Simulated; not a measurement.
# MnCl₂: single-point calculation

- system: MnCl₂ (R-3m, 3 atoms in the cell)
- method: DFT PBE, scalar-relativistic, plane waves, PAW, spin-polarised

The structure derives from an entry of the Crystallography Open Database. It belongs to a series of runs on one base structure; here: small parallel starting moments. Figures and captions count atoms from 1; the log counts them from 0 in places.

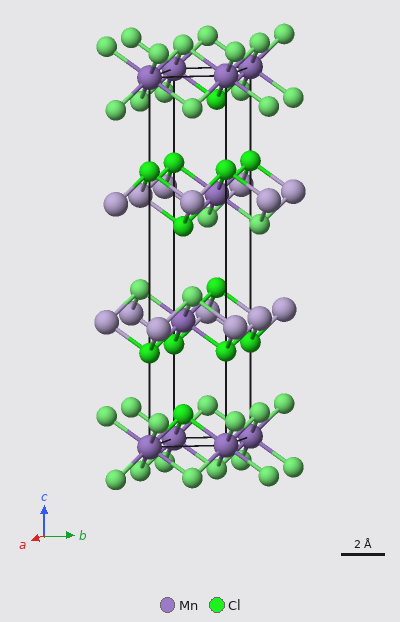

The structure as given in the input (ball-and-stick view of the cell 3 times as large as that of the calculation, set on its symmetry axes, seen slightly off an axis; neighbours outside the cell are drawn fainter). An atom can appear more than once, as a periodic image. Near neighbours in the periodic cell (some may lie outside the picture): Mn has 6 Cl at 2.54 Å; Cl has 3 Mn at 2.54 Å.

## The input
```yaml
crystal:
  lattice:
    - [1.839587147, 1.0620861345, 5.8449602422]
    - [-1.839587147, 1.0620861345, 5.8449602422]
    - [0.0, -2.124172269, 5.8449602422]
  atoms:
    - { symbol: Mn, position: [0.0, 0.0, 0.0], spin: 0.5 }
    - { symbol: Cl, position: [0.2544324814, 0.2544324814, 0.2544324814] }
    - { symbol: Cl, position: [0.7455675186, 0.7455675186, 0.7455675186] }
basis:
  ecutwfc: 420
  ecutrho_ratio: 4
kpoints:
  mp_grid: { grid: [12, 12, 12] }
hamiltonian:
  xc: pbe
scf:
  occupations: { method: gaussian, width: 0.05 }
output:
  forces: true
  stress: true
  eigenvalues: true
  populations: true
magnetization:
  spin_polarized: true
```

Run as:
```bash
dft run input.yaml --threads 4 --pin off --max-ram 9216MiB --backend cpu --events-out ev --progress --plain --runs-dir out
```

## Output
```
basis.fft_grid_basis auto: the FFT boxes are laid along the combinations [[1, 0, -1], [0, 1, -1], [0, 0, 1]] of the cell's own vectors, 3.679, 3.679 and 6.219 Å long. The dense box has 25×25×45 points. Along the cell's own vectors, as sized, it would have 45×45×45, 3.24 times as many. Of the 12 symmetry operations that the crystal satisfies within crystal.symmetry.tolerance (time reversal apart; of a slab, those that keep its plane) the dense box along the cell's own vectors carries 12, and the one as laid loses 8 of those. basis.fft_grid_basis: typed keeps the cell's own vectors: state it where this run's energies or levels are differenced outside the engine with another run's, or held beside a run that keeps those vectors.
Engine: dft, aarch64-unknown-linux-gnu
Pseudopotentials: kind: paw
Pseudopotential: Mn, paw, valence charge 15, recommended cutoff 420 eV (normal), Mn.paw
Pseudopotential: Cl, paw, valence charge 7, recommended cutoff 420 eV (normal), Cl.paw
Functional definition: PBE
  parameter kappa = 0.804
  parameter beta = 0.06672455060314922
  exchange = pbe_x(kappa = kappa, mu = beta*pi^2/3)
  correlation = pbe_c(beta = beta)
Crystal: 3 atoms, lattice volume = 68.519 Å³
Basis set: ecut = 420 eV, 1333 PW (Γ), FFT grids on a1−a3, a2−a3, a3, exchange–correlation on 50×50×90 points (8 copies of the dense FFT grid, shifted against one another)
Bands: 19, of which v1, the nominal top of the filled ones, is band 15 counted from 1 (14 counted from 0)
Symmetry: 12 space group operations
Space group: R-3m (ITA 166), of the structure as read, at distance tolerance 4.1e-5 Å
Magnetic group: BNS 166.97 (UNI 1327), of the structure as read, at distance tolerance 4.1e-5 Å
k-points: 189 of 1728
Non-local potential: Mn, projectors of the file, l = 0: 3, l = 1: 2, l = 2: 3, l = 3: 1
Non-local potential: Cl, projectors of the file, l = 0: 2, l = 1: 2, l = 2: 2
PAW form: soft (Blöchl's): semilocal exchange-correlation on the pseudo side does not see the compensation charge
PAW one-centre angular grid: Mn, 590 points (default); XC on 64 Gauss nodes
PAW one-centre angular grid: Cl, 110 points (default); XC on 64 Gauss nodes
Initial density: superposition of atomic densities (chi_scale 0.1, normalization cell, long waves kept (reshape's long-wave potential 0.21 eV rms))
Starting moments: Σ|m| = 0.5 μB on 1 of 3 sites
Initial wavefunctions: pseudopotential atomic-orbital guess
Functional: x = pbe(κ = 0.804, μ = 0.2195149727645171), c = pbe(β = 0.06672455060314922)
SCF iter   1: F=—  HF=-6060.696324 eV  |F-HF|=—  |Δ(HF+E_count)|=         —  Δρ=1.47e-1 (↑1.47e-1 ↓7.46e-2)  dr2=4.63e1  dr2_m=9.24e-1  M=1.071 μB ∫|m|=1.395 μB  β_m=0.30  ethr=3.10e-3  ⟨swp⟩=5.8  Hψ=32587  notcnv=0
Mixer restart at iter 1: flushing history
preconditioner: auto → Kerker (q_TF=auto, 2.364 Å⁻¹)  [metal: Δε(μ)=0.001 eV  Ē_g=7.489 eV  σ=0.050 eV  W_gap=0.01  n_scr=16 (ndim 8)  ℏωp=20.6 eV  f_vac=0.061  D(μ)=7.78/eV (n_scr^D=110)]
spin=Collinear: Kerker preconditioning applied to the charge; magnetization (m = ρ↑ − ρ↓) channel mixes plain (no charge-response kernel on spin).
SCF iter   2: F=—  HF=-6063.810020 eV  |F-HF|=—  |Δ(HF+E_count)|=         —  Δρ=1.75e-1 (↑1.75e-1 ↓1.58e-1)  dr2=2.80e0  dr2_m=1.72e1  M=5.000 μB ∫|m|=5.000 μB  β_m=0.30  ethr=3.10e-3  ⟨swp⟩=3.1  Hψ=19593  notcnv=0
Mixer restart at iter 2: flushing history
preconditioner: auto → none  [insulator: Δε(μ)=0.365 eV  Ē_g=8.573 eV  σ=0.050 eV  W_gap=1.00  n_scr=16 (ndim 8)  ℏωp=20.6 eV  f_vac=0.044  D(μ)=0.00/eV (n_scr^D=0)  ε∞_Penn≈6.7]
SCF iter   3: F=—  HF=-6062.109264 eV  |F-HF|=—  |Δ(HF+E_count)|=    1.70e0  Δρ=1.25e-1 (↑1.14e-1 ↓1.25e-1)  dr2=1.88e-1  dr2_m=8.87e0  M=5.000 μB ∫|m|=5.000 μB  β_m=0.59  ethr=3.10e-3  ⟨swp⟩=2.9  Hψ=14136  notcnv=0  defer=374
SCF iter   4: F=—  HF=-6062.967025 eV  |F-HF|=—  |Δ(HF+E_count)|=         —  Δρ=7.01e-2 (↑7.01e-2 ↓2.83e-2)  dr2=8.68e0  dr2_m=4.64e-1  M=5.000 μB ∫|m|=5.000 μB  β_m=0.59  ethr=6.49e-4  ⟨swp⟩=4.0  Hψ=21380  notcnv=0  defer=374
Mixer restart at iter 4: flushing history
SCF iter   5: F=—  HF=-6063.262670 eV  |F-HF|=—  |Δ(HF+E_count)|=   2.96e-1  Δρ=6.71e-2 (↑6.71e-2 ↓4.22e-2)  dr2=1.00e1  dr2_m=1.54e-1  M=5.000 μB ∫|m|=5.000 μB  β_m=0.42  ethr=6.49e-4  ⟨swp⟩=5.0  Hψ=23361  notcnv=0  defer=396
SCF iter   6: F=—  HF=-6061.023460 eV  |F-HF|=—  |Δ(HF+E_count)|=    2.24e0  Δρ=1.33e-2 (↑1.06e-2 ↓1.33e-2)  dr2=2.23e-2  dr2_m=8.81e-2  M=5.000 μB ∫|m|=5.000 μB  β_m=0.72  ethr=6.49e-4  ⟨swp⟩=4.3  Hψ=20775  notcnv=0  defer=361
SCF iter   7: F=—  HF=-6061.040750 eV  |F-HF|=—  |Δ(HF+E_count)|=   1.73e-2  Δρ=7.33e-3 (↑7.33e-3 ↓4.49e-3)  dr2=6.60e-3  dr2_m=2.16e-2  M=5.000 μB ∫|m|=5.000 μB  β_m=0.86  ethr=7.69e-5  ⟨swp⟩=2.5  Hψ=14245  notcnv=0  defer=372
SCF iter   8: F=—  HF=-6061.037907 eV  |F-HF|=—  |Δ(HF+E_count)|=   2.84e-3  Δρ=3.63e-4 (↑1.12e-4 ↓3.63e-4)  dr2=1.59e-4  dr2_m=1.88e-5  M=5.000 μB ∫|m|=5.000 μB  β_m=0.79  ethr=2.28e-5  ⟨swp⟩=2.2  Hψ=15183  notcnv=0  defer=372
SCF iter   9: F=—  HF=-6061.037865 eV  |F-HF|=—  |Δ(HF+E_count)|=   4.21e-5  Δρ=2.69e-4 (↑2.69e-4 ↓1.32e-4)  dr2=2.01e-5  dr2_m=2.28e-5  M=5.000 μB ∫|m|=5.000 μB  β_m=0.73  ethr=5.48e-7  ⟨swp⟩=2.0  Hψ=10395  notcnv=0  defer=372
SCF iter  10: F=—  HF=-6061.037856 eV  |F-HF|=—  |Δ(HF+E_count)|=   8.18e-6  Δρ=1.60e-4 (↑1.60e-4 ↓1.30e-4)  dr2=4.40e-6  dr2_m=1.23e-5  M=5.000 μB ∫|m|=5.000 μB  β_m=0.76  ethr=6.94e-8  ⟨swp⟩=2.0  Hψ=10395  notcnv=0  defer=372
SCF iter  11: F=—  HF=-6061.037859 eV  |F-HF|=—  |Δ(HF+E_count)|=   2.33e-6  Δρ=2.87e-5 (↑2.87e-5 ↓2.36e-5)  dr2=2.90e-7  dr2_m=3.81e-7  M=5.000 μB ∫|m|=5.000 μB  β_m=0.81  ethr=1.52e-8  ⟨swp⟩=2.0  Hψ=10957  notcnv=0  defer=372
SCF iter  12: F=—  HF=-6061.037859 eV  |F-HF|=—  |Δ(HF+E_count)|=   2.18e-7  Δρ=1.44e-5 (↑1.44e-5 ↓1.23e-5)  dr2=2.27e-8  dr2_m=1.07e-7  M=5.000 μB ∫|m|=5.000 μB  β_m=0.91  ethr=1.00e-9  ⟨swp⟩=2.1  Hψ=10513  notcnv=0  defer=372
SCF iter  13: F=-6061.037859 eV  HF=-6061.037859 eV  |F-HF|=4.51e-10  |Δ(HF+E_count)|=   3.40e-8  Δρ=1.29e-6 (↑1.29e-6 ↓2.15e-7)  dr2=6.98e-10  dr2_m=3.15e-10  M=5.000 μB ∫|m|=5.000 μB  ethr=7.84e-11  ⟨swp⟩=5.2  Hψ=31169  notcnv=0
SCF 1 converged in 13 iterations: F = -6061.037859 eV  dr2 = 6.98e-10
  greatest PAW one-centre occupation: 1.004 electrons in one spin orbital (limit 2), on the Mn atom at site 0 (counted from 0), in its partial waves of l = 1
```

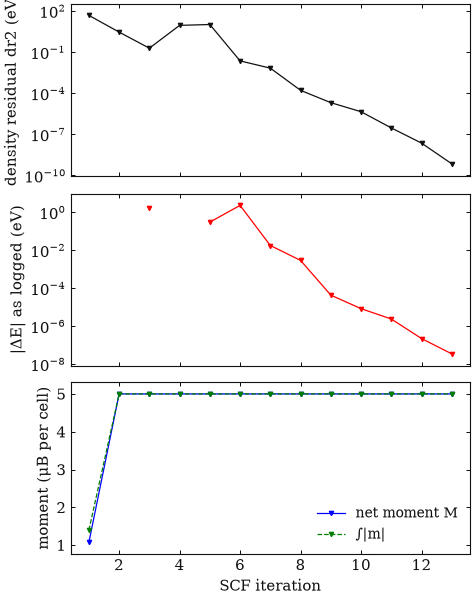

Convergence of the self-consistent field: density residual dr2, size of the energy change and magnetic moment against the SCF iteration. The residual comes down, with one marked jump up, by a factor of about 50, at step 4. The net moment goes from 1.1 to 5.0 μB per cell.

```
SCF converged after 13 iterations
Magnetization: 5.0000 μB (17.0000 up, 12.0000 down)
Absolute magnetization: 5.0000 μB (∫|ρ↑−ρ↓|, with the PAW one-centre terms)
Spin contamination: 0.0061 ħ² per cell (⟨S²⟩ above its minimum at these occupations)
Per-site moments (μB) at R_I (Å): [(4.37140995818551, 1.0456876785787004), (0.11887625354516802, 1.0456876785787006), (0.11887625354516754, 1.0456876785787004)]
Free energy (F): -6061.037859 eV
Harris-Foulkes:  -6061.037859 eV  (|F-HF|=4.51e-10)
Internal energy: -6061.037859 eV  (E = F + TS)
E sigma→0 (E₀):  -6061.037859 eV
Fermi energy:    5.733708 eV
--- Per-component energies (eV) ---
  E_band       = -406.505829
  E_kinetic    = 620.714674
  E_local      = -3616.206287  (includes V_loc(G=0)·N_el)
  E_nonlocal   = 311.548444
  E_hartree    = 1483.596687
  E_xc         = -324.411954
  E_vxc        = -384.794344  (∫ρ·V_xc dr)
  E_paw        = -2626.935437  (= ΣΔE_a)
  E_vpaw       = -304.960082  (= ΣTr[D̂ρ^β])
  E_aug_tail   = 0.000169  (compensation charges beyond the density's cutoff)
  E_ewald      = -1909.344155
  E_smearing   = -0.000000  (= −TS)
  E_closure    = 0.000000  (closes the sum)
  Σ components = -6061.037859   (vs F -6061.037859, Δ=0.00e0)
--- Forces (eV/Å), atoms counted from 1 ---
  atom   1  Mn    -0.00000000     0.00000000    -0.00000000
  atom   2  Cl     0.00000000     0.00000000     0.00749789
  atom   3  Cl    -0.00000000    -0.00000000    -0.00749789
  max |Σ_I F_I| component: 9.86e-31 eV/Å
--- Stress (GPa, compression-positive) ---
        1.363680       0.000000       0.000000
        0.000000       1.363680       0.000000
        0.000000       0.000000       1.583410
  P = ⅓ Tr σ = 1.4369 GPa (14.369 kbar)
--- Band table (eV; the first three rows and the last of 378) ---
  k-point 0 ↑: bands = ["-76.0150", "-44.7830", "-44.7653", "-44.7653", "-10.7118", "-9.8854", "-0.3963", "0.8340", "0.8340", "2.7935", "2.7935", "2.8068", "2.8068", "3.0956", "3.2311", "4.8630", "4.8630", "8.3052", "10.0114"]
  k-point 1 ↑: bands = ["-76.0150", "-44.7829", "-44.7657", "-44.7654", "-10.6735", "-9.8789", "-0.3330", "0.7842", "0.8504", "2.3412", "2.5040", "2.9212", "3.0629", "3.0770", "3.3177", "4.7570", "4.8300", "8.5837", "10.2931"]
  k-point 2 ↑: bands = ["-76.0149", "-44.7828", "-44.7669", "-44.7657", "-10.5653", "-9.8622", "-0.1582", "0.6641", "0.8928", "1.6756", "2.2247", "2.8357", "3.0067", "3.2383", "3.4120", "4.5706", "4.7603", "9.2594", "10.9300"]
  k-point 188 ↓: bands = ["-71.1238", "-39.9789", "-39.9696", "-39.9696", "-10.3798", "-9.9140", "0.8463", "1.9552", "1.9552", "2.0879", "2.8523", "2.8523", "6.9445", "6.9445", "7.1618", "8.0629", "8.0629", "10.5211", "10.6851"]
--- Löwdin populations: 3 sites ---
  site symbol       q [e]    m [muB]
     0     Mn     13.8555     4.6471
     1     Cl      7.4998     0.1613
     2     Cl      7.4998     0.1613
  spilling = 0.004996 (of n_electrons = 29.000000)
```

## File populations.tsv
```
# site	symbol	l	j	q_up	q_dn
# orbitals = lowdin
# n_electrons = 29.000000
# spilling = 0.004996
0	Mn	0_3S	-	0.999897	0.999924
0	Mn	0_4S	-	0.270627	0.222799
0	Mn	1_3P	-	2.999848	2.999582
0	Mn	2_3D	-	4.980881	0.381892
1	Cl	0_3S	-	0.972077	0.960376
1	Cl	1_3P	-	2.858508	2.708876
2	Cl	0_3S	-	0.972077	0.960376
2	Cl	1_3P	-	2.858508	2.708876
```

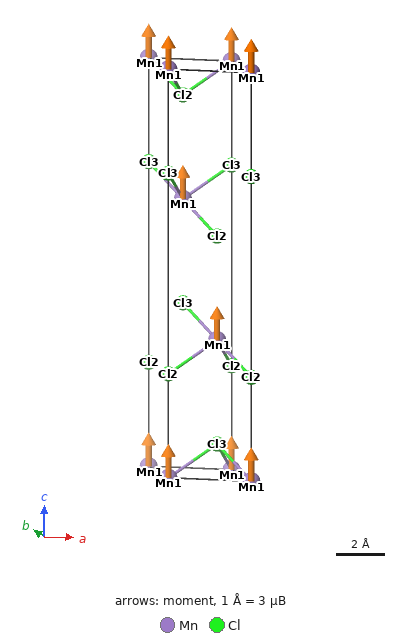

Magnetic moments of the sites as orange arrows (ball-and-stick view of the cell 3 times as large as that of the calculation, set on its symmetry axes, seen slightly off an axis; atoms are numbered from 1 in the order of the input); small moments hardly show. The run is collinear, so the axis drawn is arbitrary. Site moments: Mn1 (4.37 μB); Cl2, Cl3 (0.12 μB). They are counted near the atoms and needn't add up to the moment of the cell.

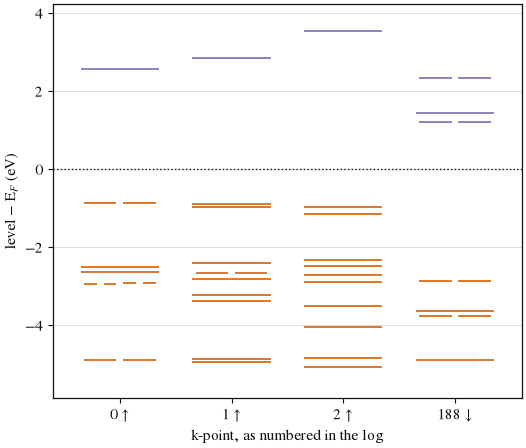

Kohn–Sham levels near the Fermi level (dotted) at the few k-points that the log prints; levels within 0.02 eV of each other stand side by side. Among these points the highest filled and lowest empty levels are 2.08 eV apart; the gap on the full mesh, 1.63 eV, has an edge at a point that isn't printed.

## Results in brief

| quantity | value |
| --- | --- |
| outcome | converged |
| space group (tolerance 0.01 Å) | R-3m (166) |
| electrons treated | 29 |
| free energy | −6061.0379 eV |
| Fermi energy | 5.734 eV |
| gap on the k-point mesh | 1.63 eV |
| net moment of the cell | 5.00 μB |
| integrated absolute moment | 5.00 μB |
| pressure | 1.44 GPa |
| largest force (length of the vector) | 0.007 eV/Å |
| hardware | 4 threads of Arm Neoverse V1, 24 GiB of memory available, shared host |
| wall time | 15 s (CPU time 55 s) |
| peak memory | 0.65 GiB |

## Remarks

Semilocal DFT without U tends to delocalise the d electrons of such compounds and to underestimate the gap.
